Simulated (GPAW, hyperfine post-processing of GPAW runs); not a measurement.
# Reading the 89Y spectrum of CsYMnSe3

Calculated values: DFT, revPBE+U, plane-wave PAW, GPAW setups, collinear spin, scalar-relativistic (GPAW), contact and point-dipole shifts scaled to 298 K with Θ = 0 K (a pure Curie law); spin-only moments, above the ordering temperature.

```cif
data_structure
_symmetry_space_group_name_H-M 'P 1'
_symmetry_Int_Tables_number 1
_cell_length_a 8.3506
_cell_length_b 8.3506
_cell_length_c 11.0988
_cell_angle_alpha 90.000
_cell_angle_beta 90.000
_cell_angle_gamma 150.474
_cell_volume 381.41
loop_
_atom_site_label
_atom_site_type_symbol
_atom_site_fract_x
_atom_site_fract_y
_atom_site_fract_z
_atom_site_occupancy
Cs1 Cs 0.74252 0.25748 0.75000 1
Cs2 Cs 0.25748 0.74252 0.25000 1
Y3 Y 0.00000 0.00000 0.50000 1
Y4 Y 0.00000 0.00000 0.00000 1
Se5 Se 0.05798 0.94202 0.75000 1
Se6 Se 0.94202 0.05798 0.25000 1
Se7 Se 0.61726 0.38274 0.44840 1
Se8 Se 0.38274 0.61726 0.55160 1
Se9 Se 0.38274 0.61726 0.94840 1
Se10 Se 0.61726 0.38274 0.05160 1
Mn11 Mn 0.46322 0.53678 0.75000 1
Mn12 Mn 0.53678 0.46322 0.25000 1
```

89Y MAS at 9.4 T (19.7 MHz), 40 kHz, 298 K; contact and dipolar shift alone, no orbital or quadrupolar part; lines under 1.5 % of the strongest are left out. Lines of the NMR spectrum (strongest = 100):

| position (ppm) | intensity |
| --- | --- |
| -9753.9 | 1.9 |
| -7722.7 | 9.1 |
| -5691.4 | 100 |
| -3660.2 | 10 |

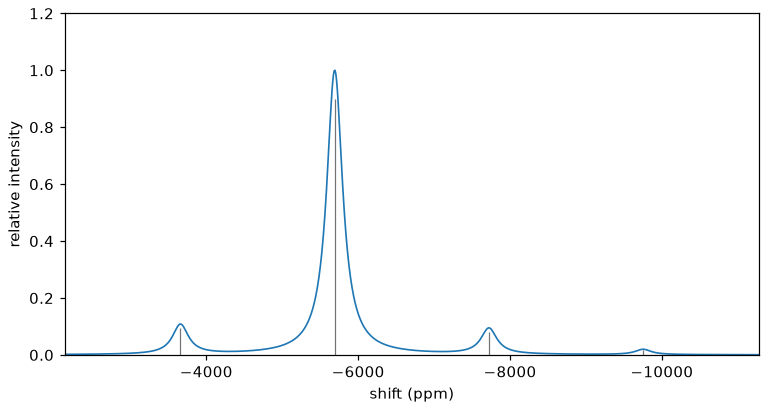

The NMR spectrum, broadened with Lorentzians of width 254 ppm; bars mark the lines.

**Question.** Which lines are isotropic ones rather than spinning sidebands, and which Y atoms give them?

Sidebands are spaced by 2031 ppm (the spinning rate over the resonance of 19.7 MHz). An isotropic line need not be the tallest: it is the area-weighted centre of its own family of sidebands, and the one that stays put when the rate is changed. Isotropic shifts: -5691 ppm for atom 3 and the 1 atom equivalent to it (4 Mn through links of 79° (8)), reduced anisotropy -2206 ppm.

Run time: 6.2 min on 4 MPI ranks of Arm Neoverse V1, shared host (GPAW, SCF, revPBE+U, spin-polarised, CsYMnSe3, 12 atoms, k-mesh 5×5×2, cutoff 500 eV).

[Logs are printed without paths, hosts, clocks, repeated set-up lines and the standing remarks that a program may print on its own settings, such as how far it seeks lower states.]

[Hosts, paths, dates, database ids (printed as entryN), source tags and the programs' standing remarks are cut or masked in the printed files.]
